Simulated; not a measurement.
Geometry relaxation of P

P (Pm-3m, 1 atom in the cell), computed with DFT PBE+D3(BJ), scalar-relativistic, plane waves, PAW, no spin polarisation.

The structure derives from an entry of the Crystallography Open Database. It belongs to a series of runs on one base structure; here: relaxed at 10 GPa.

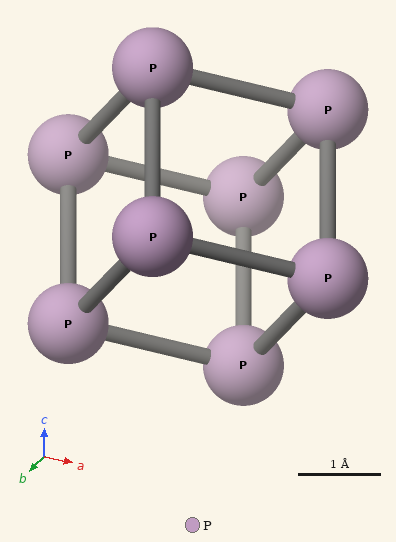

Figure 1. The input geometry (ball-and-stick view of the cell of the calculation, seen at an oblique angle).

**The input**
```yaml
crystal:
  lattice:
    - [2.391737787, 0.0, 0.0]
    - [0.0, 2.391737787, 0.0]
    - [0.0, 0.0, 2.391739243]
  atoms:
    - { symbol: P, position: [0.0, 0.0, 0.0] }
basis:
  ecutwfc: 420
kpoints:
  mp_grid: { grid: [20, 20, 20] }
hamiltonian:
  xc: pbe
  dispersion: d3bj
scf:
  occupations: { method: fermi_dirac, width: 0.15 }
output:
  forces: true
  stress: true
  eigenvalues: true
relax:
  adjacent_minimum: "off"
  f_tol: 0.001
  max_steps: 60
  cell: { stress_tol: 0.02, p_target: 10.0 }
```

Hardware: 1 thread of AMD EPYC (Zen 5), 176 GiB of memory available, shared host.

Run as:
```bash
dft run input.yaml --threads 1 --pin off --max-ram 3072MiB --backend cpu --events-out ev --progress --plain --runs-dir out
```

**Output**
```
Warning: crystal.lattice, of which some number shows no typed digit to judge by, misses the space group found at crystal.symmetry.tolerance 1.0e-5 by more than rounding, which is why this is a warning: the operation that it misses by the most changes a squared length by the fraction 1.22e-6, and from 1e-6 on that is taken for a strain and not for rounding. The run uses the lattice that is a stretch of the typed one, with no rotation, onto the one that keeps every operation to a double's rounding (on a very oblique basis the stretch itself rounds by more); the deck's lattice vector that moved farthest moved by 9.71e-7 Å. To run the lattice as typed, set crystal.symmetry.tolerance under 1.21e-6, the least fraction by which an operation that the lattice misses changes a squared length (the same key also sets how far an atom may lie from its image, so lowering it can lose operations that the atoms keep only within it), or set crystal.symmetry.detect: false (a key that needs symmetry detection or time reversal refuses this as the deck is read). crystal.lattice made exact, in Å and degrees: [[2.3917382723334315, 0.0, 0.0], [0.0, 2.3917382723334315, 0.0], [0.0, 0.0, 2.391738272333432]]. Pasted over the deck's crystal.lattice, beside positions in fractional coordinates, it runs the same cell (given as lengths and angles, that cell in the form's own orientation, a rigid turn of the misfit's size from the one run here, for which a checkpoint.post_process_only pass over this run's state can be refused: where this run relaxes nothing, give such a pass this deck's own crystal.lattice, as typed; behind a relaxation, as crystal.lattice, the state's own cell, identity.cell in its checkpoint.json), and a matrix so pasted ends this notice, except on a very skew basis of the lattice, where the rounding of the pasted numbers themselves can read as a misfit: the cell is then moved again, and that move is told again. The lattice as run is in this notice's lattice.as_run_ang field (Run.prep()["deck_notices"] in Python, the deck_notice line of an events file, deck_notices of dft run --dry-run=json, or deck_notices in record.json in the deck's checkpoint.write directory).
Engine: dft, x86_64-unknown-linux-gnu
Pseudopotentials: kind: paw
Pseudopotential: P, paw, valence charge 5, recommended cutoff 420 eV (normal), P.paw
Functional definition: PBE
  parameter kappa = 0.804
  parameter beta = 0.06672455060314922
  exchange = pbe_x(kappa = kappa, mu = beta*pi^2/3)
  correlation = pbe_c(beta = beta)
Crystal: 1 atoms, lattice volume = 13.682 Å³
Basis set: ecut = 420 eV, 251 PW (Γ), exchange–correlation on 32×32×32 points (8 copies of the dense FFT grid, shifted against one another)
Bands: 7, of which v1, the nominal top of the filled ones, is band 3 counted from 1 (2 counted from 0)
Symmetry: 48 space group operations
Space group: Pm-3m (ITA 221), of the structure as read, at distance tolerance 2.4e-5 Å
k-points: 286 of 8000
Non-local potential: P, projectors of the file, l = 0: 2, l = 1: 2, l = 2: 2
PAW form: soft (Blöchl's): semilocal exchange-correlation on the pseudo side does not see the compensation charge
PAW one-centre angular grid: P, 110 points (default); XC on 64 Gauss nodes
Initial density: superposition of atomic densities (neutral atoms: chi_scale 0, normalization atom), corrected by the library's trained network
Initial wavefunctions: pseudopotential atomic-orbital guess
Functional: x = pbe(κ = 0.804, μ = 0.2195149727645171), c = pbe(β = 0.06672455060314922)
SCF iter   1: F=—  HF=-756.083808 eV  |F-HF|=—  |Δ(HF+E_count)|=         —  Δρ=2.94e-3  dr2=7.87e-4  ethr=1.77e-3  ⟨swp⟩=5.7  Hψ=18028  notcnv=0
preconditioner: auto → none  [metal: Δε(μ)=0.004 eV  Ē_g=16.348 eV  σ=0.150 eV  W_gap=0.01  n_scr=0 (ndim 8)  ℏωp=22.4 eV  f_vac=0.000  D(μ)=0.33/eV (n_scr^D=0)]
SCF iter   2: F=—  HF=-756.083734 eV  |F-HF|=—  |Δ(HF+E_count)|=   7.39e-5  Δρ=1.32e-3  dr2=1.18e-4  ethr=1.57e-5  ⟨swp⟩=1.7  Hψ=4568  notcnv=0
SCF iter   3: F=—  HF=-756.083761 eV  |F-HF|=—  |Δ(HF+E_count)|=   2.72e-5  Δρ=2.26e-4  dr2=3.62e-6  ethr=2.36e-6  ⟨swp⟩=1.1  Hψ=1986  notcnv=0
SCF iter   4: F=—  HF=-756.083764 eV  |F-HF|=—  |Δ(HF+E_count)|=   3.24e-6  Δρ=1.17e-5  dr2=1.61e-8  ethr=7.25e-8  ⟨swp⟩=1.2  Hψ=2056  notcnv=0
iter 5 did not close the SCF: its close was put off for the readings that it lacked (scf_convergence_deferred on its scf_iter line)
SCF iter   5: F=-756.083764 eV  HF=-756.083764 eV  |F-HF|=1.81e-10  |Δ(HF+E_count)|=  9.20e-10  Δρ=1.80e-6  dr2=2.78e-10  ethr=3.22e-10  ⟨swp⟩=2.4  Hψ=2697  notcnv=0
SCF iter   6: F=-756.083764 eV  HF=-756.083764 eV  |F-HF|=3.75e-12  |Δ(HF+E_count)|=  2.58e-10  Δρ=2.51e-7  dr2=9.79e-12  ethr=5.56e-12  ⟨swp⟩=2.3  Hψ=8610  notcnv=0
SCF 1 converged in 6 iterations: F = -756.083764 eV  dr2 = 9.79e-12
  greatest PAW one-centre occupation: 0.798 electrons in one spin orbital (limit 2), on the P atom at site 0 (counted from 0), in its partial waves of l = 0
relax step   1: F+E_penalty+E_count = -756.08376445 eV  Δ(F+E_penalty+E_count) = +0.000e0 eV  max|allowed force component| = 0.000e0 eV/Å  Δτ_max = 0.0000 Å  P = +2.991 GPa  Ω = 13.682 Å³  (6 SCF iters, dr2 threshold 1.00e-7 eV, accepted)
Crystal: 1 atoms, lattice volume = 13.275 Å³
Initial density: handed on by an earlier stage of this run
Initial wavefunctions: those handed on with the density
iter 1 solved again at ethr=7.05e-6 eV; its pass at ethr=3.10e-3 eV (dr2=3.53e-4 eV) is discarded
SCF iter   1: F=—  HF=-756.070827 eV  |F-HF|=—  |Δ(HF+E_count)|=         —  Δρ=1.88e-3  dr2=3.64e-4  ethr=7.05e-6  ⟨swp⟩=2.5  Hψ=19454  notcnv=0
preconditioner: auto → none  [metal: Δε(μ)=0.015 eV  Ē_g=16.619 eV  σ=0.150 eV  W_gap=0.03  n_scr=0 (ndim 8)  ℏωp=22.8 eV  f_vac=0.000  D(μ)=0.33/eV (n_scr^D=0)]
SCF iter   2: F=—  HF=-756.070803 eV  |F-HF|=—  |Δ(HF+E_count)|=   2.38e-5  Δρ=9.16e-4  dr2=7.95e-5  ethr=7.05e-6  ⟨swp⟩=1.0  Hψ=2002  notcnv=0
SCF iter   3: F=—  HF=-756.070803 eV  |F-HF|=—  |Δ(HF+E_count)|=   1.64e-7  Δρ=5.16e-5  dr2=2.19e-7  ethr=1.59e-6  ⟨swp⟩=1.2  Hψ=2087  notcnv=0
SCF iter   4: F=-756.070803 eV  HF=-756.070803 eV  |F-HF|=1.89e-10  |Δ(HF+E_count)|=   1.00e-8  Δρ=3.70e-6  dr2=8.07e-10  ethr=2.00e-9  ⟨swp⟩=5.6  Hψ=10030  notcnv=0
SCF 2 converged in 4 iterations: F = -756.070803 eV  dr2 = 8.07e-10
  greatest PAW one-centre occupation: 0.797 electrons in one spin orbital (limit 2), on the P atom at site 0 (counted from 0), in its partial waves of l = 0
relax step   2: F+E_penalty+E_count = -756.07080327 eV  Δ(F+E_penalty+E_count) = +1.296e-2 eV  max|allowed force component| = 0.000e0 eV/Å  Δτ_max = 0.0000 Å  P = +7.398 GPa  Ω = 13.275 Å³  energy of the carried Pulay correction = +7.749e-5 eV  (4 SCF iters, dr2 threshold 1.00e-7 eV, accepted)
Crystal: 1 atoms, lattice volume = 13.046 Å³
iter 1 solved again at ethr=2.41e-6 eV; its pass at ethr=3.10e-3 eV (dr2=1.20e-4 eV) is discarded
SCF iter   1: F=—  HF=-756.058286 eV  |F-HF|=—  |Δ(HF+E_count)|=         —  Δρ=1.10e-3  dr2=1.24e-4  ethr=2.41e-6  ⟨swp⟩=2.6  Hψ=19103  notcnv=0
preconditioner: auto → none  [metal: Δε(μ)=0.037 eV  Ē_g=16.778 eV  σ=0.150 eV  W_gap=0.06  n_scr=0 (ndim 8)  ℏωp=23.0 eV  f_vac=0.000  D(μ)=0.33/eV (n_scr^D=0)]
SCF iter   2: F=—  HF=-756.058277 eV  |F-HF|=—  |Δ(HF+E_count)|=   9.66e-6  Δρ=5.35e-4  dr2=2.67e-5  ethr=2.41e-6  ⟨swp⟩=1.0  Hψ=2002  notcnv=0
SCF iter   3: F=—  HF=-756.058273 eV  |F-HF|=—  |Δ(HF+E_count)|=   3.92e-6  Δρ=2.94e-5  dr2=7.22e-8  ethr=2.00e-9  ⟨swp⟩=5.0  Hψ=11422  notcnv=0
SCF iter   4: F=-756.058273 eV  HF=-756.058273 eV  |F-HF|=5.62e-10  |Δ(HF+E_count)|=   3.69e-8  Δρ=2.67e-6  dr2=3.83e-10  ethr=1.44e-9  ⟨swp⟩=2.3  Hψ=6188  notcnv=0
SCF 3 converged in 4 iterations: F = -756.058273 eV  dr2 = 3.83e-10
  greatest PAW one-centre occupation: 0.796 electrons in one spin orbital (limit 2), on the P atom at site 0 (counted from 0), in its partial waves of l = 0
relax step   3: F+E_penalty+E_count = -756.05827272 eV  Δ(F+E_penalty+E_count) = +1.253e-2 eV  max|allowed force component| = 0.000e0 eV/Å  Δτ_max = 0.0000 Å  P = +10.242 GPa  Ω = 13.046 Å³  energy of the carried Pulay correction = +1.222e-4 eV  (4 SCF iters, dr2 threshold 1.00e-7 eV, accepted)
Crystal: 1 atoms, lattice volume = 13.065 Å³
iter 1 solved again at ethr=1.77e-8 eV; its pass at ethr=3.10e-3 eV (dr2=8.83e-7 eV) is discarded
SCF iter   1: F=—  HF=-756.059485 eV  |F-HF|=—  |Δ(HF+E_count)|=         —  Δρ=9.43e-5  dr2=9.02e-7  ethr=1.77e-8  ⟨swp⟩=2.6  Hψ=18493  notcnv=0
preconditioner: auto → none  [metal: Δε(μ)=0.037 eV  Ē_g=16.764 eV  σ=0.150 eV  W_gap=0.06  n_scr=0 (ndim 8)  ℏωp=23.0 eV  f_vac=0.000  D(μ)=0.33/eV (n_scr^D=0)]
SCF iter   2: F=—  HF=-756.059480 eV  |F-HF|=—  |Δ(HF+E_count)|=   4.81e-6  Δρ=4.55e-5  dr2=1.90e-7  ethr=1.77e-8  ⟨swp⟩=1.0  Hψ=2002  notcnv=0
SCF iter   3: F=-756.059480 eV  HF=-756.059480 eV  |F-HF|=2.21e-10  |Δ(HF+E_count)|=   1.85e-9  Δρ=2.74e-6  dr2=6.85e-10  ethr=2.00e-9  ⟨swp⟩=4.8  Hψ=7891  notcnv=0
SCF 4 converged in 3 iterations: F = -756.059480 eV  dr2 = 6.85e-10
relax step   4: F+E_penalty+E_count = -756.05948004 eV  Δ(F+E_penalty+E_count) = -1.207e-3 eV  max|allowed force component| = 0.000e0 eV/Å  Δτ_max = 0.0000 Å  P = +9.992 GPa  Ω = 13.065 Å³  energy of the carried Pulay correction = +1.184e-4 eV  (3 SCF iters, dr2 threshold 1.00e-7 eV, accepted)
Initial wavefunctions: pseudopotential atomic-orbital guess (no wavefunctions were taken with the density)
iter 1 solved again at ethr=1.46e-7 eV; its pass at ethr=3.10e-3 eV (dr2=7.31e-6 eV) is discarded
SCF iter   1: F=—  HF=-756.059397 eV  |F-HF|=—  |Δ(HF+E_count)|=         —  Δρ=2.98e-5  dr2=1.08e-8  ethr=1.46e-7  ⟨swp⟩=3.2  Hψ=24071  notcnv=0
SCF iter   2: F=—  HF=-756.059391 eV  |F-HF|=—  |Δ(HF+E_count)|=   5.06e-6  Δρ=1.50e-5  dr2=2.63e-9  ethr=2.16e-10  ⟨swp⟩=2.0  Hψ=2733  notcnv=0
SCF iter   3: F=—  HF=-756.059391 eV  |F-HF|=—  |Δ(HF+E_count)|=   2.71e-8  Δρ=7.49e-7  dr2=2.61e-11  ethr=5.25e-11  ⟨swp⟩=2.0  Hψ=2732  notcnv=0
SCF iter   4: F=—  HF=-756.059391 eV  |F-HF|=—  |Δ(HF+E_count)|=  3.23e-11  Δρ=1.63e-7  dr2=1.84e-12  ethr=1.00e-12  ⟨swp⟩=6.2  Hψ=9609  notcnv=0
SCF iter   5: F=-756.059391 eV  HF=-756.059391 eV  |F-HF|=2.27e-13  |Δ(HF+E_count)|=  6.82e-13  Δρ=1.17e-8  dr2=7.73e-15  ethr=1.00e-12  ⟨swp⟩=4.3  Hψ=5171  notcnv=0
SCF 5 converged in 5 iterations: F = -756.059391 eV  dr2 = 7.73e-15
relax step   5: F+E_penalty+E_count = -756.05939149 eV  Δ(F+E_penalty+E_count) = +8.855e-5 eV  max|allowed force component| = 0.000e0 eV/Å  Δτ_max = 0.0000 Å  P = +9.978 GPa  Ω = 13.065 Å³  stress off target by 2.21e-2 GPa  SCF on the basis re-selected at this cell (its energy is not comparable with the rows above)  (5 SCF iters)
basis re-selected at this cell: Δ(F+E_penalty+E_count) = +8.855e-5 eV, ΔP = -0.014 GPa vs the last step (what re-selecting the basis moved, of the pressure what is left beyond the Pulay correction that the steps carried, after the strain that the cell walked since its last selection, with what the two solves' SCF thresholds leave and, on support functions, any second-order correction that the steps lacked; it is no measure of the basis error at this ecutwfc). This SCF's stress stands 2.21e-2 GPa from its target on what of the cell is left free (relax.cell.stress_tol is 2.00e-2 GPa) and its largest allowed force component is 0.00e0 eV/Å (relax.f_tol is 1.00e-3 eV/Å): not within both, so this SCF does not close the relaxation
Crystal: 1 atoms, lattice volume = 13.063 Å³
iter 1 solved again at ethr=1.26e-10 eV; its pass at ethr=3.10e-3 eV (dr2=6.32e-9 eV) is discarded
SCF iter   1: F=—  HF=-756.059290 eV  |F-HF|=—  |Δ(HF+E_count)|=         —  Δρ=8.18e-6  dr2=6.43e-9  ethr=1.26e-10  ⟨swp⟩=2.4  Hψ=18464  notcnv=0
preconditioner: auto → none  [metal: Δε(μ)=0.037 eV  Ē_g=16.766 eV  σ=0.150 eV  W_gap=0.06  n_scr=0 (ndim 8)  ℏωp=23.0 eV  f_vac=0.000  D(μ)=0.33/eV (n_scr^D=0)]
SCF iter   2: F=—  HF=-756.059286 eV  |F-HF|=—  |Δ(HF+E_count)|=   4.80e-6  Δρ=4.11e-6  dr2=1.69e-9  ethr=1.26e-10  ⟨swp⟩=2.0  Hψ=2725  notcnv=0
SCF iter   3: F=-756.059286 eV  HF=-756.059286 eV  |F-HF|=1.93e-11  |Δ(HF+E_count)|=  3.26e-11  Δρ=7.37e-7  dr2=4.83e-11  ethr=2.45e-11  ⟨swp⟩=4.0  Hψ=5066  notcnv=0
SCF 6 converged in 3 iterations: F = -756.059286 eV  dr2 = 4.83e-11
relax step   6: F+E_penalty+E_count = -756.05928568 eV  Δ(F+E_penalty+E_count) = +1.058e-4 eV  max|allowed force component| = 0.000e0 eV/Å  Δτ_max = 0.0000 Å  P = +10.000 GPa  Ω = 13.063 Å³  energy of the carried Pulay correction = +3.550e-7 eV  (3 SCF iters, dr2 threshold 1.23e-9 eV, accepted)
iter 1 solved again at ethr=1.48e-7 eV; its pass at ethr=3.10e-3 eV (dr2=7.38e-6 eV) is discarded
SCF iter   1: F=—  HF=-756.059291 eV  |F-HF|=—  |Δ(HF+E_count)|=         —  Δρ=1.67e-6  dr2=1.99e-10  ethr=1.48e-7  ⟨swp⟩=3.2  Hψ=24069  notcnv=0
eigensolver tolerance schedule: the retry pair's looser diagonalisation over-reported the residual by 37163.58 of it (diagonalisation noise at an unbounded share of the residual, at the tolerance the schedule requests for it); recorded, not acted on — ethr = c·dr2/N_el stays at c = 1.0e-1
SCF iter   2: F=—  HF=-756.059286 eV  |F-HF|=—  |Δ(HF+E_count)|=   5.15e-6  Δρ=2.16e-7  dr2=2.74e-12  ethr=3.97e-12  ⟨swp⟩=3.2  Hψ=3519  notcnv=0
SCF iter   3: F=-756.059286 eV  HF=-756.059286 eV  |F-HF|=1.14e-13  |Δ(HF+E_count)|=  2.27e-13  Δρ=1.13e-7  dr2=6.22e-13  ethr=1.00e-12  ⟨swp⟩=6.0  Hψ=9343  notcnv=0
SCF 7 converged in 3 iterations: F = -756.059286 eV  dr2 = 6.22e-13
relax step   7: F+E_penalty+E_count = -756.05928568 eV  Δ(F+E_penalty+E_count) = -6.025e-12 eV  max|allowed force component| = 0.000e0 eV/Å  Δτ_max = 0.0000 Å  P = +10.000 GPa  Ω = 13.063 Å³  stress off target by 9.17e-5 GPa  SCF on the basis re-selected at this cell (its energy is not comparable with the rows above)  (3 SCF iters)
```

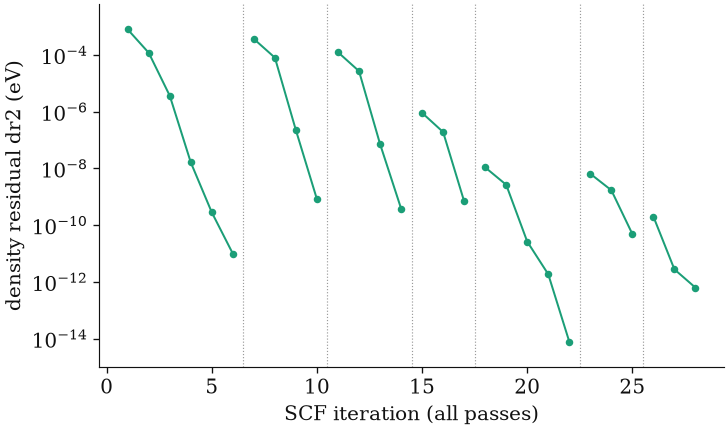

Figure 2. Convergence of the self-consistent field: density residual dr2 against the SCF iteration. The dotted lines part the SCF passes of the relaxation: geometry steps, rejected trials and re-solves on a re-selected basis. The 7 passes take 3 to 6 iterations each, 28 in all.

```
basis re-selected at this cell: Δ(F+E_penalty+E_count) = -6.025e-12 eV, ΔP = -0.000 GPa vs the last step (what re-selecting the basis moved, of the pressure what is left beyond the Pulay correction that the steps carried, after the strain that the cell walked since its last selection, with what the two solves' SCF thresholds leave and, on support functions, any second-order correction that the steps lacked; it is no measure of the basis error at this ecutwfc). This SCF's stress stands 9.17e-5 GPa from its target on what of the cell is left free (relax.cell.stress_tol is 2.00e-2 GPa) and its largest allowed force component is 0.00e0 eV/Å (relax.f_tol is 1.00e-3 eV/Å): within both
SCF converged after 3 iterations
Free energy (F): -756.059286 eV
Harris-Foulkes:  -756.059286 eV  (|F-HF|=1.14e-13)
Internal energy: -756.035495 eV  (E = F + TS)
E sigma→0 (E₀):  -756.047390 eV
Entropy (-TS):   -0.023791 eV (-23.791 meV/atom)
Fermi energy:    12.904949 eV
--- Per-component energies (eV) ---
  E_band       = 28.011556
  E_kinetic    = 74.544175
  E_local      = -18.889812  (includes V_loc(G=0)·N_el)
  E_nonlocal   = 33.473991
  E_hartree    = 4.820889
  E_xc         = -63.313778
  E_vxc        = -63.274341  (∫ρ·V_xc dr)
  E_paw        = -569.284433  (= ΣΔE_a)
  E_vpaw       = -7.484234  (= ΣTr[D̂ρ^β])
  E_aug_tail   = 0.000004  (compensation charges beyond the density's cutoff)
  E_ewald      = -216.845412
  E_disp       = -0.541117  (pairwise vdW)
  E_smearing   = -0.023791  (= −TS)
  E_closure    = 0.000000  (closes the sum)
  Σ components = -756.059286   (vs F -756.059286, Δ=0.00e0)
--- Forces (eV/Å), atoms counted from 1 ---
  atom   1  P      0.00000000    -0.00000000    -0.00000000
  max |Σ_I F_I| component: 3.60e-33 eV/Å
--- Stress (GPa, compression-positive) ---
        9.999908       0.000000      -0.000000
        0.000000       9.999908      -0.000000
       -0.000000      -0.000000       9.999908
  P = ⅓ Tr σ = 9.9999 GPa (99.999 kbar)
--- Band table (eV; the first three rows and the last of 286) ---
  k-point 0: bands = ["-4.8648", "18.4335", "18.4335", "18.4335", "19.3509", "19.3509", "28.4169"]
  k-point 1: bands = ["-4.8027", "16.8771", "18.4834", "18.4834", "19.3997", "20.8305", "28.6230"]
  k-point 2: bands = ["-4.6165", "14.9344", "18.6322", "18.6322", "19.5443", "22.5151", "29.2594"]
  k-point 285: bands = ["10.4892", "10.4892", "10.4892", "12.4732", "17.0529", "17.0529", "17.0529"]
--- Relaxed structure (5 steps of the walk, 5 accepted, 2 SCFs on fresh bases) ---
  F+E_penalty+E_count = -756.05928568 eV   max|allowed force component| = 0.000e0 eV/Å   (the final SCF, on the basis selected at the relaxed cell)
  cell:  # Å, volume = 13.0632 Å³
    - [2.3551384758860894, -1.6023250569714216e-34, -6.394689268473243e-35]
    - [-1.6023250569714216e-34, 2.3551384758860894, 0.0]
    - [1.9284376656689904e-34, 0.0, 2.35513847588609]
  atoms:
    - { symbol: P, position: [0.0, 0.0, 0.0] }
```

**Trajectory as extended XYZ (Å, eV, eV/Å), 7 frames, from step=1 to step=7**
```
1
Lattice="2.3917 0.0000 0.0000 0.0000 2.3917 0.0000 0.0000 0.0000 2.3917" Properties=species:S:1:pos:R:3:forces:R:3 step=1 energy=-756.08376 pressure_GPa=2.99
P     0.0000    0.0000    0.0000    0.0000   0.0000   0.0000
1
Lattice="2.3678 0.0000 0.0000 0.0000 2.3678 0.0000 0.0000 0.0000 2.3678" Properties=species:S:1:pos:R:3:forces:R:3 step=2 energy=-756.07080 pressure_GPa=7.40
P     0.0000    0.0000    0.0000    0.0000   0.0000   0.0000
1
Lattice="2.3541 0.0000 0.0000 0.0000 2.3541 0.0000 0.0000 0.0000 2.3541" Properties=species:S:1:pos:R:3:forces:R:3 step=3 energy=-756.05827 pressure_GPa=10.24
P     0.0000    0.0000    0.0000    0.0000   0.0000   0.0000
1
Lattice="2.3552 0.0000 0.0000 0.0000 2.3552 0.0000 0.0000 0.0000 2.3552" Properties=species:S:1:pos:R:3:forces:R:3 step=4 energy=-756.05948 pressure_GPa=9.99
P     0.0000    0.0000    0.0000    0.0000   0.0000   0.0000
1
Lattice="2.3552 0.0000 0.0000 0.0000 2.3552 0.0000 0.0000 0.0000 2.3552" Properties=species:S:1:pos:R:3:forces:R:3 step=5 energy=-756.05939 pressure_GPa=9.98
P     0.0000    0.0000    0.0000    0.0000   0.0000   0.0000
1
Lattice="2.3551 0.0000 0.0000 0.0000 2.3551 0.0000 0.0000 0.0000 2.3551" Properties=species:S:1:pos:R:3:forces:R:3 step=6 energy=-756.05929 pressure_GPa=10.00
P     0.0000    0.0000    0.0000    0.0000   0.0000   0.0000
1
Lattice="2.3551 0.0000 0.0000 0.0000 2.3551 0.0000 0.0000 0.0000 2.3551" Properties=species:S:1:pos:R:3:forces:R:3 step=7 energy=-756.05929 pressure_GPa=10.00
P     0.0000    0.0000    0.0000    0.0000   0.0000   0.0000
```

**Key numbers**

| quantity | value |
| --- | --- |
| outcome | converged |
| space group (tolerance 0.01 Å) | Pm-3m (221) |
| electrons treated | 5 |
| free energy | −756.0593 eV |
| Fermi energy | 12.905 eV |
| gap on the k-point mesh | none (metallic) |
| pressure | 10.00 GPa |
| final volume | 13.06 Å³ |
| largest force (length of the vector) at the end | under 0.001 eV/Å |
| final cell | a = 2.355 Å, b = 2.355 Å, c = 2.355 Å, α = 90.00°, β = 90.00°, γ = 90.00° |
| wall time | 7.7 s |
| peak memory | 0.34 GiB |

Results for this metal are sensitive to the k-point mesh. The program warns: the structure was made exactly symmetric. The cell was relaxed to the target pressure of the input; what is minimised is then the enthalpy E + pV.
